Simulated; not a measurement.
## Single-point calculation, with input and output: CH₅BGe

- system: CH₅BGe
- method: RKS r2SCAN-D4/def2-TZVPP

The geometry comes from this level: PBE0-D4/def2-TZVP.

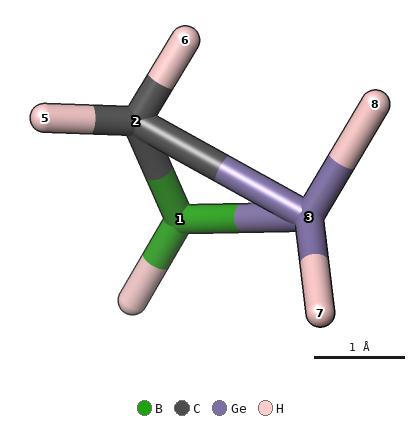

The structure (stick view, seen at a tilt; atoms are numbered from 1 in the order of the input). Sticks mark near contacts. Bond lengths as drawn: B–C 1.47 Å, B–Ge 1.96 Å, B–H 1.19 Å, C–Ge 2.27 Å, C–H 1.09 Å and Ge–H 1.53 to 1.54 Å.

Summary:

```json
{"quantity": "outcome", "value": "converged"}
{"quantity": "total energy", "value": "−58310.3207 eV"}
{"quantity": "mean-field energy", "value": "−58310.2911 eV"}
{"quantity": "dispersion energy", "value": "−0.0296 eV"}
{"quantity": "SCF solution under orbital rotations", "value": "stable"}
{"quantity": "hardware", "value": "2 threads of Arm Neoverse V2, 23 GiB of memory available, shared host"}
{"quantity": "wall time", "value": "4.1 s (CPU time 7.7 s)"}
{"quantity": "peak memory", "value": "0.2 GiB"}
```

The input:
```yaml
crystal:
  periodic: [false, false, false]
  atoms:
    - {symbol: B, position_ang: [-0.945582, 0.428140, -0.515891]}
    - {symbol: C, position_ang: [0.092210, 1.009493, 0.339597]}
    - {symbol: Ge, position_ang: [0.264396, -1.114627, -0.427782]}
    - {symbol: H, position_ang: [-2.131351, 0.482047, -0.518366]}
    - {symbol: H, position_ang: [-0.154534, 1.529982, 1.264957]}
    - {symbol: H, position_ang: [1.152413, 1.082731, 0.102403]}
    - {symbol: H, position_ang: [-0.056617, -2.362535, 0.420961]}
    - {symbol: H, position_ang: [1.779065, -1.055232, -0.665879]}
basis:
  gaussian: {orbitals: def2-TZVPP}
hamiltonian: {xc: r2scan, dispersion: d4}
```

Launched with:
```bash
dft run in.yaml --threads 2 --pin off --events-out ev --progress --plain --max-ram 4352MiB
```

What the program printed:
```
Functional definition: r2SCAN
  name "r2SCAN"
  cite "Furness, Kaplan, Ning, Perdew & Sun, J. Phys. Chem. Lett. 11, 8208 (2020) doi:10.1021/acs.jpclett.0c02405"
  cite "Furness, Kaplan, Ning, Perdew & Sun, J. Phys. Chem. Lett. 11, 9248 (2020) doi:10.1021/acs.jpclett.0c03077"
  parent r2scan
  parameter k0 = 0.174
  parameter k1 = 0.065
  parameter a1 = 4.9479
  exchange = r2scan_x(k0 = k0, k1 = k1, a1 = a1)
  correlation = r2scan_c
1002 factors; their error is unknown
mean field evaluation 1: about -58299.3056 eV, gradient 6.6e1 eV
mean field evaluation 2: about -58259.3426 eV, gradient 1.2e2 eV
mean field evaluation 4: about -58309.7734 eV, gradient 1.2e1 eV
mean field evaluation 8: about -58310.3064 eV, gradient 1.1e-1 eV
mean field evaluation 16: about -58310.2911 eV, gradient 7.7e-4 eV
mean field -58310.29112447 eV, -2142.8636746893 hartree, gradient 2.9e-5 eV, S^2 0.000000; 0 other end points of the search recorded, 0 dependent functions left out
reference -58310.29113613 eV, -2142.8636751179 hartree; 24, 24 occupied and 156, 156 virtual orbitals, 1002 factors
Total energy: -58310.32070892 eV, -2142.8647618979 hartree
```
